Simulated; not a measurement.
# RbBr: dielectric function and electron energy loss

RbBr, cubic, space group Fm3̄m (No. 225), with a = 6.854 Å. The response was computed with r²SCAN, for independent particles, on a mesh of 8 × 8 × 8 k-points, with Gaussian lines of 0.25 eV full width, widened afterwards by a Gaussian of 0.60 eV.

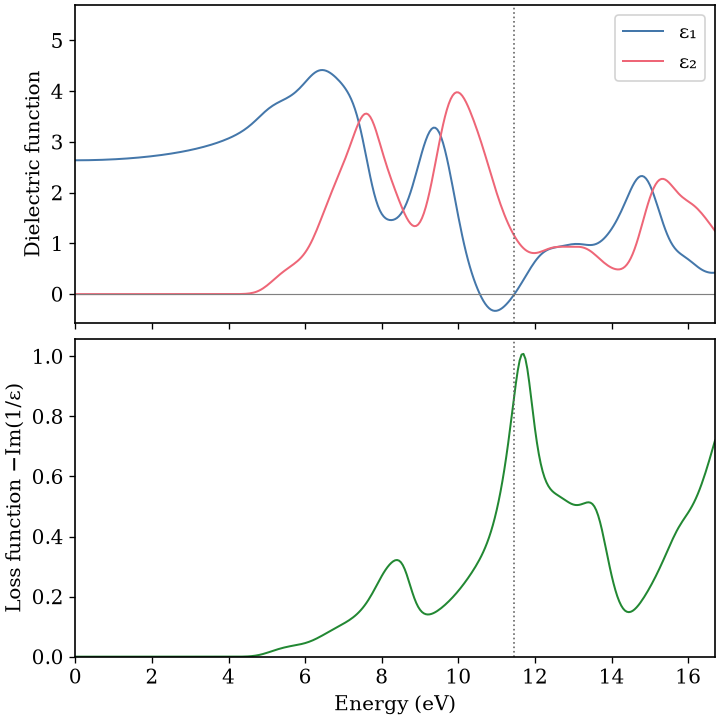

Of all losses up to 19 eV, where the spectrum ends, a fast electron suffers those of about 11.7 eV most readily: there the loss function peaks. Close by, at 11.5 eV (dotted), ε₁ rises through zero, but ε₂ is still 1.15 there and damps the plasmon. A smaller peak lies at 8.4 eV.

All this is for vanishing momentum transfer. Local fields are left out. r²SCAN's too small a gap and the missing excitons shift and reshape the losses of so wide-gap a crystal, those near the onset most.

Run time: 5.5 s on 4 threads of Intel Xeon 6975P-C (Granite Rapids), shared host (SCF and optical response, r2SCAN, RbBr, 2 atoms, k-mesh 6×6×6, cutoff 500 eV, dense mesh 8×8×8).
